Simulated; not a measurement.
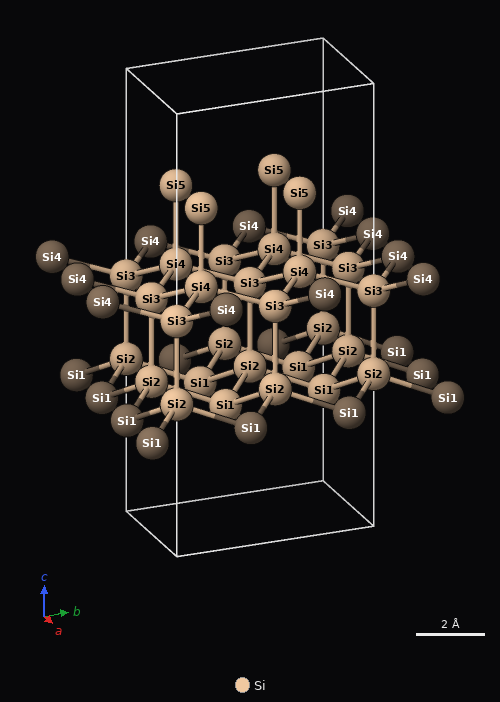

**Figure 1.** The input geometry (ball-and-stick view of the 2 × 2 repeat of the cell, with the vacuum cut short, seen slightly off an axis; neighbours outside the cell are drawn fainter; atoms are numbered from 1 in the order of the input). An atom can appear more than once, as a periodic image.

Single-point calculation, with input and output: Si

The run: single-point calculation of Si (slab, 5 atoms in the cell). Method and program: DFT, PBEsol, plane waves, PAW, PAW set soft_1, spin-polarised.

The structure derives from an entry of the Crystallography Open Database. Figures and captions count atoms from 1; the log counts them from 0 in places.

### What the program printed
```
Warning: [file] the record states the generating functional pbe (its physics header spells it `PBE`), which answers neither for hamiltonian.xc's functional nor for the pbesol family's — results may be inconsistent (PPs are generated against a specific XC)
Engine: dft, aarch64-unknown-linux-gnu
Pseudopotentials: kind: paw
Pseudopotential: Si, paw, valence charge 4, recommended cutoff 420 eV (normal), [file]
Functional definition: PBEsol
  exchange = pbesol_x
  correlation = pbesol_c
Crystal: 5 atoms, lattice volume = 251.788 Å³
Basis set: ecut = 420 eV, 4949 PW (Γ), exchange–correlation on 80×80×400 points (8 copies of the dense FFT grid, shifted against one another)
Bands: 16, of which v1, the nominal top of the filled ones, is band 10 counted from 1 (9 counted from 0)
Symmetry: 6 space group operations
k-points: 12 of 81 (time reversal used)
Non-local potential: Si, projectors of the file, l = 0: 2, l = 1: 2, l = 2: 1
PAW form: soft (Blöchl's): semilocal exchange-correlation on the pseudo side does not see the compensation charge
PAW frozen core: Si, regenerated for the run's functional, and the local potential with it (the file was generated under x = pbe(κ = 0.804, μ = 0.2195149727645171), c = pbe(β = 0.06672455060314922))
PAW one-centre angular grid: Si, 110 points (default); XC on 64 Gauss nodes
Initial density: superposition of atomic densities (neutral atoms: chi_scale 0, normalization atom)
Starting moments: Σ|m| = 2 μB on 1 of 5 sites
Initial wavefunctions: pseudopotential atomic-orbital guess
Functional: x = pbesol(κ = 0.804, μ = 0.12345679012345678), c = pbesol(β = 0.046)
SCF iter   1: F=—  HF=-3104.039333 eV  |F-HF|=—  |Δ(HF+E_count)|=         —  Δρ=1.76e-2 (↑1.76e-2 ↓1.43e-2)  dr2=6.00e0  dr2_m=1.87e-1  M=0.717 μB ∫|m|=0.823 μB  β_m=0.30  ethr=3.10e-3  p=0.000 e·Å  D=2.89e-11 V/Å  ΔV_dip=-0.00 eV  dr2_dipole=1.74e0  V_vac-E_F(+/−)=6.08/6.08 eV  ⟨swp⟩=10.7  Hψ=3481  notcnv=0
efield: sawtooth ramp at fractional position 0.8480 (placed from the atoms, in the widest stretch of the axis that holds none; the zero of the levels goes with the place), width 0.0400; the density the first Hamiltonian is built on has a dipole p = 0.000 e·Å; the dipole correction subtracts the counter field D = 2.89e-11 V/Å, which shifts the + side's vacuum level by -0.00 eV against the − side's; the planar-averaged density in the ramp window peaks in size at 3.8e-7 e/Å³
preconditioner: auto → none  [insulator: Δε(μ)=0.054 eV  Ē_g=7.347 eV  σ=0.050 eV  W_gap=0.55  n_scr=10 (ndim 8)  ℏωp=10.5 eV  f_vac=0.443  D(μ)=4.57/eV (n_scr^D=10)  ε∞_Penn≈3.0]
SCF iter   2: F=—  HF=-3118.108432 eV  |F-HF|=—  |Δ(HF+E_count)|=    1.41e1  Δρ=3.72e-2 (↑2.40e-2 ↓3.72e-2)  dr2=3.05e2  dr2_m=1.94e-1  M=0.206 μB ∫|m|=0.340 μB  β_m=0.30  ethr=3.10e-3  p=0.660 e·Å  D=4.75e-1 V/Å  ΔV_dip=-9.23 eV  dr2_dipole=1.91e2  V_vac-E_F(+/−)=0.27/9.50 eV  ⟨swp⟩=8.6  Hψ=1599  notcnv=0  defer=32  κ⁻¹=1.0e0(r=1)
SCF iter   3: F=—  HF=-3103.884142 eV  |F-HF|=—  |Δ(HF+E_count)|=    1.42e1  Δρ=9.27e-3 (↑9.27e-3 ↓9.14e-3)  dr2=1.15e0  dr2_m=4.46e-2  M=0.306 μB ∫|m|=0.394 μB  β_m=0.30  ethr=3.10e-3  p=-0.019 e·Å  D=-1.40e-2 V/Å  ΔV_dip=0.27 eV  dr2_dipole=1.27e-1  V_vac-E_F(+/−)=5.33/5.06 eV  ⟨swp⟩=5.4  Hψ=1361  notcnv=0  defer=36  κ⁻¹=1.0e-3(r=2)
SCF iter   4: F=—  HF=-3103.799818 eV  |F-HF|=—  |Δ(HF+E_count)|=   8.43e-2  Δρ=7.25e-3 (↑7.25e-3 ↓7.06e-3)  dr2=4.31e-1  dr2_m=2.96e-2  M=0.173 μB ∫|m|=0.366 μB  β_m=0.30  ethr=3.10e-3  p=-0.009 e·Å  D=-6.11e-3 V/Å  ΔV_dip=0.12 eV  dr2_dipole=2.66e-2  V_vac-E_F(+/−)=5.48/5.36 eV  ⟨swp⟩=3.5  Hψ=763  notcnv=0  defer=35  κ⁻¹=1.2e-4(r=3)
SCF iter   5: F=—  HF=-3103.765095 eV  |F-HF|=—  |Δ(HF+E_count)|=   3.47e-2  Δρ=4.30e-3 (↑4.30e-3 ↓2.89e-3)  dr2=7.22e-1  dr2_m=1.74e-2  M=0.165 μB ∫|m|=0.294 μB  β_m=0.30  ethr=2.16e-3  p=-0.072 e·Å  D=-5.19e-2 V/Å  ΔV_dip=1.01 eV  dr2_dipole=4.71e-1  V_vac-E_F(+/−)=5.49/4.48 eV  ⟨swp⟩=3.2  Hψ=707  notcnv=0  defer=35  κ⁻¹=9.0e-5(r=4)
SCF iter   6: F=—  HF=-3103.749658 eV  |F-HF|=—  |Δ(HF+E_count)|=   1.54e-2  Δρ=2.41e-3 (↑2.41e-3 ↓2.32e-3)  dr2=9.27e-3  dr2_m=1.04e-2  M=0.140 μB ∫|m|=0.258 μB  β_m=0.30  ethr=2.16e-3  p=-0.044 e·Å  D=-3.17e-2 V/Å  ΔV_dip=0.62 eV  dr2_dipole=4.18e-4  V_vac-E_F(+/−)=5.32/4.70 eV  ⟨swp⟩=1.0  Hψ=405  notcnv=0  defer=35  κ⁻¹=5.6e-6(r=5)
SCF iter   7: F=—  HF=-3103.759469 eV  |F-HF|=—  |Δ(HF+E_count)|=   9.81e-3  Δρ=1.84e-3 (↑1.69e-3 ↓1.84e-3)  dr2=9.99e-3  dr2_m=6.97e-3  M=0.098 μB ∫|m|=0.215 μB  β_m=0.41  ethr=4.64e-5  p=-0.037 e·Å  D=-2.66e-2 V/Å  ΔV_dip=0.52 eV  dr2_dipole=4.53e-3  V_vac-E_F(+/−)=5.24/4.72 eV  ⟨swp⟩=3.5  Hψ=803  notcnv=0  defer=34
Mixer restart at iter 7: flushing history
spin-set hold released at iteration 7 (site moments contracting): the magnetisation degrees of freedom join the quasi-Newton model from the next iteration; the mixer history was flushed
SCF iter   8: F=—  HF=-3103.815369 eV  |F-HF|=—  |Δ(HF+E_count)|=   5.59e-2  Δρ=3.06e-3 (↑3.06e-3 ↓1.67e-3)  dr2=1.23e0  dr2_m=3.56e-3  M=0.076 μB ∫|m|=0.177 μB  β_m=0.41  ethr=4.64e-5  p=-0.071 e·Å  D=-5.08e-2 V/Å  ΔV_dip=0.99 eV  dr2_dipole=8.01e-1  V_vac-E_F(+/−)=5.51/4.53 eV  ⟨swp⟩=3.9  Hψ=703  notcnv=0  defer=34  κ⁻¹=1.0e0(r=1)
density mixer auto → broyden: no gap read (density of states about μ 0.85 of a free-electron gas's, 10 screened modes)
SCF iter   9: F=—  HF=-3103.769520 eV  |F-HF|=—  |Δ(HF+E_count)|=   4.58e-2  Δρ=1.28e-3 (↑1.27e-3 ↓1.28e-3)  dr2=1.07e-3  dr2_m=3.66e-3  M=0.053 μB ∫|m|=0.172 μB  β_m=0.30  ethr=4.64e-5  p=-0.036 e·Å  D=-2.61e-2 V/Å  ΔV_dip=0.51 eV  dr2_dipole=3.78e-4  V_vac-E_F(+/−)=5.23/4.72 eV  ⟨swp⟩=3.5  Hψ=738  notcnv=0  defer=34  κ⁻¹=1.1e-4(r=2)
SCF iter  10: F=—  HF=-3103.779488 eV  |F-HF|=—  |Δ(HF+E_count)|=   9.97e-3  Δρ=5.11e-4 (↑4.93e-4 ↓5.11e-4)  dr2=6.94e-4  dr2_m=5.62e-4  M=-0.025 μB ∫|m|=0.114 μB  β_m=0.30  ethr=5.34e-6  p=-0.036 e·Å  D=-2.57e-2 V/Å  ΔV_dip=0.50 eV  dr2_dipole=5.54e-5  V_vac-E_F(+/−)=5.21/4.71 eV  ⟨swp⟩=2.2  Hψ=630  notcnv=0  defer=34  κ⁻¹=9.6e-5(r=3)
SCF iter  11: F=—  HF=-3103.781086 eV  |F-HF|=—  |Δ(HF+E_count)|=   1.60e-3  Δρ=1.88e-4 (↑1.88e-4 ↓1.77e-4)  dr2=1.67e-4  dr2_m=7.28e-5  M=-0.061 μB ∫|m|=0.095 μB  β_m=0.55  ethr=3.47e-6  p=-0.035 e·Å  D=-2.51e-2 V/Å  ΔV_dip=0.49 eV  dr2_dipole=3.03e-5  V_vac-E_F(+/−)=5.21/4.73 eV  ⟨swp⟩=2.2  Hψ=549  notcnv=0  defer=34  κ⁻¹=2.3e-5(r=4)
SCF iter  12: F=—  HF=-3103.781288 eV  |F-HF|=—  |Δ(HF+E_count)|=   2.02e-4  Δρ=1.25e-4 (↑1.19e-4 ↓1.25e-4)  dr2=1.36e-5  dr2_m=3.31e-5  M=-0.076 μB ∫|m|=0.099 μB  β_m=1.20  ethr=8.37e-7  p=-0.035 e·Å  D=-2.50e-2 V/Å  ΔV_dip=0.49 eV  dr2_dipole=7.21e-7  V_vac-E_F(+/−)=5.21/4.72 eV  ⟨swp⟩=2.6  Hψ=577  notcnv=0  defer=34  κ⁻¹=3.3e-6(r=5)
SCF iter  13: F=—  HF=-3103.781523 eV  |F-HF|=—  |Δ(HF+E_count)|=   2.35e-4  Δρ=8.35e-5 (↑8.35e-5 ↓8.29e-5)  dr2=3.56e-6  dr2_m=1.58e-5  M=-0.098 μB ∫|m|=0.122 μB  β_m=1.20  ethr=6.78e-8  p=-0.035 e·Å  D=-2.54e-2 V/Å  ΔV_dip=0.49 eV  dr2_dipole=1.90e-6  V_vac-E_F(+/−)=5.22/4.73 eV  ⟨swp⟩=3.3  Hψ=866  notcnv=0  defer=34  κ⁻¹=2.9e-7(r=6)
SCF iter  14: F=—  HF=-3103.781664 eV  |F-HF|=—  |Δ(HF+E_count)|=   1.41e-4  Δρ=5.76e-5 (↑4.88e-5 ↓5.76e-5)  dr2=4.40e-6  dr2_m=6.38e-6  M=-0.110 μB ∫|m|=0.144 μB  β_m=1.20  ethr=1.78e-8  p=-0.035 e·Å  D=-2.55e-2 V/Å  ΔV_dip=0.50 eV  dr2_dipole=1.30e-6  V_vac-E_F(+/−)=5.23/4.73 eV  ⟨swp⟩=3.2  Hψ=853  notcnv=0  defer=34  κ⁻¹=2.1e-7(r=7)
SCF iter  15: F=—  HF=-3103.781727 eV  |F-HF|=—  |Δ(HF+E_count)|=   6.28e-5  Δρ=1.25e-5 (↑1.24e-5 ↓1.25e-5)  dr2=1.14e-6  dr2_m=1.78e-7  M=-0.116 μB ∫|m|=0.166 μB  β_m=1.20  ethr=1.78e-8  p=-0.036 e·Å  D=-2.56e-2 V/Å  ΔV_dip=0.50 eV  dr2_dipole=3.49e-7  V_vac-E_F(+/−)=5.23/4.73 eV  ⟨swp⟩=3.3  Hψ=843  notcnv=0  defer=34  κ⁻¹=1.2e-7(r=8)
SCF iter  16: F=—  HF=-3103.781725 eV  |F-HF|=—  |Δ(HF+E_count)|=   1.69e-6  Δρ=9.11e-6 (↑8.01e-6 ↓9.11e-6)  dr2=2.29e-7  dr2_m=1.26e-7  M=-0.116 μB ∫|m|=0.167 μB  β_m=1.20  ethr=5.69e-9  p=-0.036 e·Å  D=-2.56e-2 V/Å  ΔV_dip=0.50 eV  dr2_dipole=3.23e-8  V_vac-E_F(+/−)=5.23/4.73 eV  ⟨swp⟩=2.4  Hψ=589  notcnv=0  defer=34  κ⁻¹=4.1e-8(r=8)
SCF iter  17: F=—  HF=-3103.781724 eV  |F-HF|=—  |Δ(HF+E_count)|=   1.30e-6  Δρ=9.13e-6 (↑9.13e-6 ↓8.83e-6)  dr2=3.11e-8  dr2_m=1.81e-7  M=-0.118 μB ∫|m|=0.171 μB  β_m=1.20  ethr=5.00e-10  p=-0.036 e·Å  D=-2.57e-2 V/Å  ΔV_dip=0.50 eV  dr2_dipole=3.04e-9  V_vac-E_F(+/−)=5.23/4.73 eV  ⟨swp⟩=16.9  Hψ=3056  notcnv=0  κ⁻¹=1.8e-5(r=8)
SCF iter  18: F=—  HF=-3103.781724 eV  |F-HF|=—  |Δ(HF+E_count)|=   6.11e-7  Δρ=5.89e-6 (↑5.30e-6 ↓5.89e-6)  dr2=1.48e-8  dr2_m=7.11e-8  M=-0.116 μB ∫|m|=0.167 μB  β_m=1.20  ethr=1.56e-10  p=-0.036 e·Å  D=-2.56e-2 V/Å  ΔV_dip=0.50 eV  dr2_dipole=4.84e-9  V_vac-E_F(+/−)=5.23/4.73 eV  ⟨swp⟩=8.2  Hψ=2230  notcnv=0  κ⁻¹=1.1e-5(r=8)
SCF iter  19: F=—  HF=-3103.781725 eV  |F-HF|=—  |Δ(HF+E_count)|=   3.13e-7  Δρ=3.38e-7 (↑3.38e-7 ↓2.61e-7)  dr2=8.62e-10  dr2_m=5.94e-11  M=-0.117 μB ∫|m|=0.169 μB  β_m=1.20  ethr=7.39e-11  p=-0.036 e·Å  D=-2.56e-2 V/Å  ΔV_dip=0.50 eV  dr2_dipole=2.21e-11  V_vac-E_F(+/−)=5.23/4.73 eV  ⟨swp⟩=6.6  Hψ=1875  notcnv=0  κ⁻¹=8.0e-6(r=8)
SCF iter  20: F=—  HF=-3103.781725 eV  |F-HF|=—  |Δ(HF+E_count)|=   4.85e-9  Δρ=2.34e-7 (↑2.34e-7 ↓1.93e-7)  dr2=1.57e-10  dr2_m=7.40e-11  M=-0.117 μB ∫|m|=0.169 μB  β_m=1.20  ethr=4.31e-12  p=-0.036 e·Å  D=-2.56e-2 V/Å  ΔV_dip=0.50 eV  dr2_dipole=1.05e-11  V_vac-E_F(+/−)=5.23/4.73 eV  ⟨swp⟩=2.9  Hψ=847  notcnv=0  κ⁻¹=3.3e-6(r=8)
SCF iter  21: F=-3103.781725 eV  HF=-3103.781725 eV  |F-HF|=2.32e-11  |Δ(HF+E_count)|=  1.13e-10  Δρ=6.65e-8 (↑6.65e-8 ↓5.72e-8)  dr2=3.04e-11  dr2_m=2.71e-12  M=-0.117 μB ∫|m|=0.168 μB  ethr=1.00e-12  p=-0.036 e·Å  D=-2.56e-2 V/Å  ΔV_dip=0.50 eV  dr2_dipole=2.01e-12  V_vac-E_F(+/−)=5.23/4.73 eV  ⟨swp⟩=3.3  Hψ=992  notcnv=0
SCF 1 converged in 21 iterations: F = -3103.781725 eV  dr2 = 3.04e-11
  greatest PAW one-centre occupation: 0.732 electrons in one spin orbital (limit 2), on the Si atom at site 4 (counted from 0), in its partial waves of l = 0
```

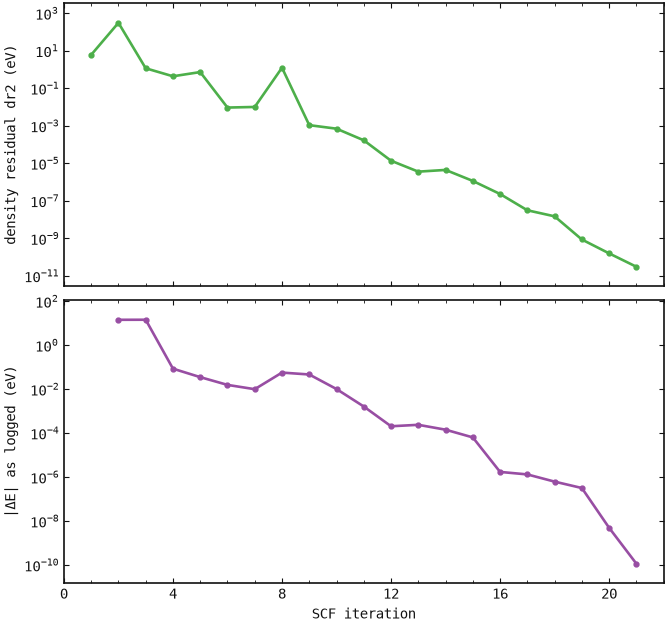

**Figure 2.** Convergence of the self-consistent field: density residual dr2 and size of the energy change against the SCF iteration. The residual falls unevenly and jumps up by a factor of two or more 2 times on the way down.

```
this state was not tested for a lower state beside it, because the mixer in use, unlike msr1, does not test its closes by its own steps (another_mixer; see scf.mixing.algorithm and scf.lower_state_search)
SCF converged after 21 iterations
Magnetization: -0.1169 μB (9.9415 up, 10.0585 down)
Absolute magnetization: 0.1692 μB (∫|ρ↑−ρ↓|, with the PAW one-centre terms)
Spin contamination: 0.0065 ħ² per cell (⟨S²⟩ above its minimum at these occupations)
Per-site moments (μB) at R_I (Å): [(-0.0365712674012229, 0.9769535176161278), (-0.0026699300140506847, 0.9769535176161278), (-0.006099641071473952, 0.9594175624851952), (-0.004149441212885959, 0.9594175624851952), (0.004815537516199963, 0.9766690132035701)]
Free energy (F): -3103.781725 eV
Harris-Foulkes:  -3103.781725 eV  (|F-HF|=2.32e-11)
Internal energy: -3103.778582 eV  (E = F + TS)
E sigma→0 (E₀):  -3103.780154 eV
Entropy (-TS):   -0.003142 eV (-0.628 meV/atom)
Fermi energy:    -0.533785 eV
Dipole field:    D = -0.025651 V/Å  (p = -0.035692 e·Å, saw-weighted, corrected)
Work function:   Φ+ = 5.2317 eV   Φ− = 4.7331 eV
Levels:          The Fermi level and band energies are counted from a zero that moves with the ramp; work functions are not
--- Per-component energies (eV) ---
  E_band       = -101.890383
  E_kinetic    = 192.056082
  E_local      = -3231.403322  (includes V_loc(G=0)·N_el)
  E_nonlocal   = 114.007782
  E_hartree    = 1530.551730
  E_xc         = -273.936063
  E_vxc        = -231.317245  (∫ρ·V_xc dr)
  E_paw        = -2486.885756  (= ΣΔE_a)
  E_vpaw       = -6.189943  (= ΣTr[D̂ρ^β])
  E_aug_tail   = 0.000006  (compensation charges beyond the density's cutoff)
  E_efield     = 0.000458  (sawtooth field / dipole correction)
  E_vefield    = -0.147278  (∫n·V_field dr)
  E_ewald      = 1051.672697
  E_core_change = 0.157804  (= ΣΔE_core)
  E_smearing   = -0.003142  (= −TS)
  E_closure    = -0.000000  (closes the sum)
  Σ components = -3103.781725   (vs F -3103.781725, Δ=0.00e0)
--- Forces (eV/Å), atoms counted from 1 ---
  atom   1  Si    -0.00000000     0.00000000     0.83886243
  atom   2  Si     0.00000000    -0.00000000    -0.55439079
  atom   3  Si    -0.00000000     0.00000000    -0.60529488
  atom   4  Si     0.00000000    -0.00000000     0.44845755
  atom   5  Si    -0.00000000     0.00000000    -0.12763232
  max |Σ_I F_I| component: 2.00e-6 eV/Å
--- Band table (eV; the first three rows and the last of 24) ---
  k-point 0 ↑: bands = ["-11.9630", "-10.8075", "-7.9837", "-5.1541", "-2.5093", "-1.6166", "-1.6166", "-0.8057", "-0.8057", "-0.0217", "1.0301", "1.9439", "1.9439", "2.0603", "2.9865", "2.9865"]
  k-point 1 ↑: bands = ["-11.8222", "-10.6670", "-7.8846", "-5.0917", "-2.7260", "-2.4228", "-1.8925", "-1.6994", "-1.0333", "-0.0641", "1.3794", "1.8305", "2.0371", "2.4474", "2.9311", "3.2920"]
  k-point 2 ↑: bands = ["-11.4068", "-10.2540", "-7.6273", "-5.1666", "-4.1142", "-3.4275", "-2.4086", "-1.9636", "-1.5039", "-0.4716", "0.6757", "1.3473", "1.8959", "1.9484", "3.3524", "4.1005"]
  k-point 11 ↓: bands = ["-9.0171", "-8.8791", "-7.7465", "-7.3162", "-5.9487", "-4.9174", "-4.2886", "-3.0314", "-1.4926", "-1.1604", "-0.6567", "-0.4539", "2.5299", "2.7685", "3.5183", "4.8062"]
```

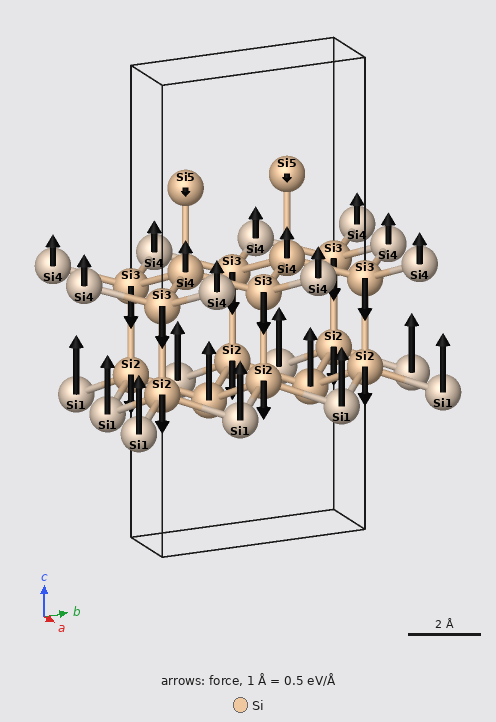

**Figure 3.** Forces on the atoms as black arrows (ball-and-stick view of the 1 × 2 repeat of the cell, with the vacuum cut short, seen slightly off an axis; neighbours outside the cell are drawn fainter; atoms are numbered from 1 in the order of the input). The largest act on Si1 (0.84 eV/Å); Si3 (0.61 eV/Å); Si2 (0.55 eV/Å); Si4 (0.45 eV/Å). The geometry is not a stationary point of this energy.

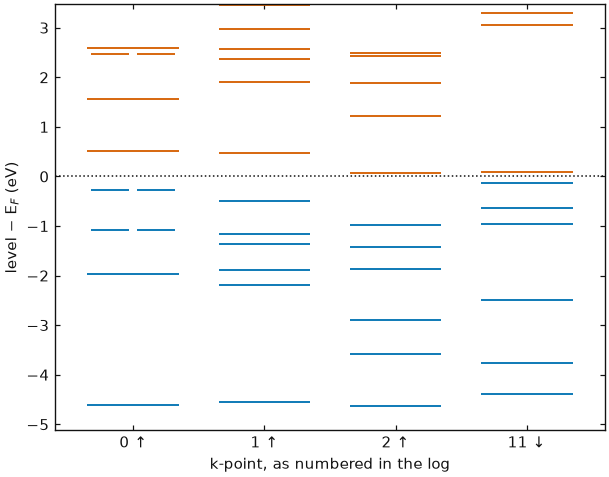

**Figure 4.** Kohn–Sham levels near the Fermi level (dotted) at the few k-points that the log prints; levels within 0.02 eV of each other stand side by side. The system is metallic on the full mesh.

This output came from the following input.

### Input
```yaml
crystal:
  lattice:
    - [3.8675355481, 0.0, 0.0]
    - [-1.9337677741, 3.3493840347, 0.0]
    - [0.0, 0.0, 19.4372968034]
  atoms:
    - { symbol: Si, position: [0.3333333333, 0.6666666667, 0.2057899326] }
    - { symbol: Si, position: [0.0, 0.0, 0.2464055283] }
    - { symbol: Si, position: [0.0, 0.0, 0.3748662348] }
    - { symbol: Si, position: [0.6666666667, 0.3333333333, 0.4083539436] }
    - { symbol: Si, position: [0.6666666667, 0.3333333333, 0.5301652469], spin: 2.0 }
basis:
  ecutwfc: 420
  ecutrho_ratio: 9
kpoints:
  mp_grid: { grid: [9, 9, 1] }
hamiltonian:
  xc: pbesol
  pseudopotentials: { kind: paw, paw: { folder: soft_1 } }
scf:
  occupations: { method: gaussian, width: 0.05 }
output:
  forces: true
  eigenvalues: true
magnetization:
  spin_polarized: true
efield:
  axis: 3
  dipole_correction: true
  ramp_width: 0.04
```

Command:
```bash
dft run input.yaml --threads 1 --pin off --max-ram 3072MiB --backend cpu --events-out ev --progress --plain --runs-dir out
```

### Key numbers

| quantity | value |
| --- | --- |
| outcome | converged |
| electrons treated | 20 |
| free energy | −3103.7817 eV |
| Fermi energy | −0.534 eV |
| gap on the k-point mesh | none (metallic) |
| net moment of the cell | −0.12 μB |
| integrated absolute moment | 0.17 μB |
| largest force (length of the vector) | 0.839 eV/Å |
| hardware | 1 thread of Arm Neoverse V1, 24 GiB of memory available, shared host |
| wall time | 29 s |
| peak memory | 0.64 GiB |

Settings chosen away from the usual ones: hamiltonian.xc set to pbesol (from pbe); basis.ecutrho_ratio set to 9. Warnings of the run: the PAW datasets were made with another functional; the state was not tested for a lower one.
